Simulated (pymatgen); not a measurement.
# Replacing Li by K in LiFe₂P₂O₈: what the powder lines tell

LiFe₂P₂O₈ in the orthorhombic space group Amm2, with a = 6.264 Å, b = 5.503 Å and c = 8.126 Å (computed by DFT). Kinematic patterns for neutrons of 1.622 Å, with 50 % of the Li atoms replaced at random by K. Each pattern is scaled to its strongest line.

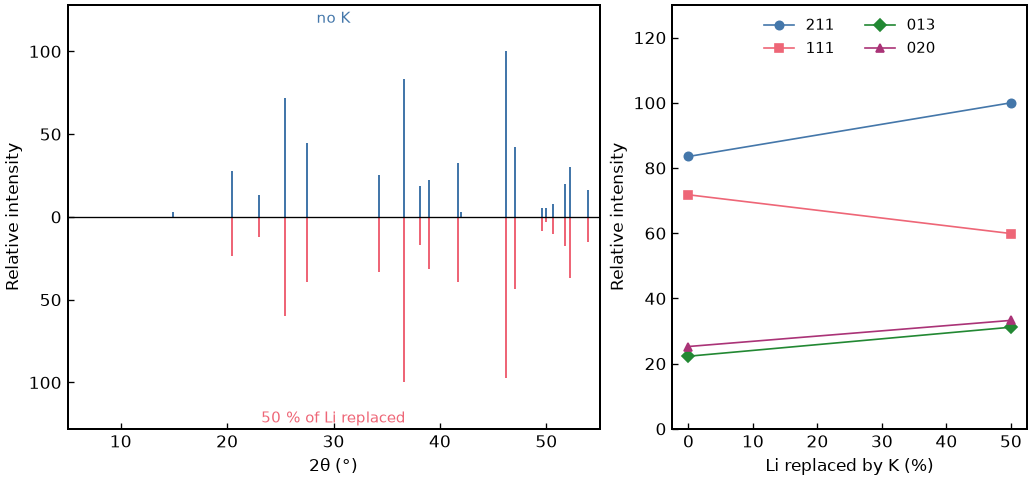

(211) at 36.63° changes most, from 84 % of the strongest line to 100 %. For neutrons Li has a scattering length of −1.9 fm and K one of 3.7 fm, so the site's average goes to 0.9 fm. The cell was kept fixed, so the lines stay where they are; in a real solid solution the lattice constants would change too and shift them. The structure is taken as given: this run doesn't tell whether it is the form that the compound takes at room conditions.

Wall times of the underlying runs (pymatgen, neutron powder pattern, LiFe2P2O8): 2 runs, 1.5 s each, on 1 thread of Arm Neoverse V1, shared host.
